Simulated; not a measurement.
# Optical absorption of CdF₂ by r²SCAN, PBE and PBEsol

CdF₂, cubic, space group Fm3̄m (No. 225); a = 5.388 Å. The same cell was run with r²SCAN, PBE and PBEsol on 12 × 12 × 12 k-points with the bands interpolated in between, from independent transitions between the bands. The plot shows ε₂.

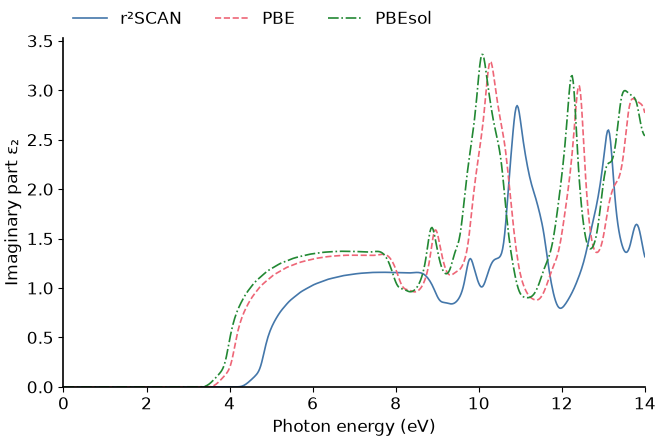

| functional | smallest vertical gap (eV) | ε∞ | one peak of ε₂ (eV) |
| --- | --- | --- | --- |
| r²SCAN | 4.30 | 2.70 | 10.9 |
| PBE | 3.60 | 2.95 | 10.3 |
| PBEsol | 3.42 | 3.02 | 10.1 |

r²SCAN opens the widest vertical gap, 4.30 eV, 0.88 eV more than PBEsol, and has the lowest ε∞. The attraction between electron and hole is left out; with a gap this wide it binds excitons that shape the first part of a measured spectrum. Local fields are left out. With r²SCAN the smallest gap of all, 3.79 eV, is indirect; the weak absorption that sets in there needs phonons and is missing here. All of these functionals as a rule give too small a gap.

Unless a measurement is named, the values are calculated.

Wall times of the underlying runs (SCF, optical response and bands, CdF2, 3 atoms, k-mesh 7×7×7, dense mesh 12×12×12), all on 4 threads of AMD EPYC 9B45 (Zen 5), shared host:

| level | cutoff | wall time |
| --- | --- | --- |
| PBEsol | 420 eV | 5.9 s |
| r2SCAN | 500 eV | 7.9 s |
| PBE | 420 eV | 5.9 s |
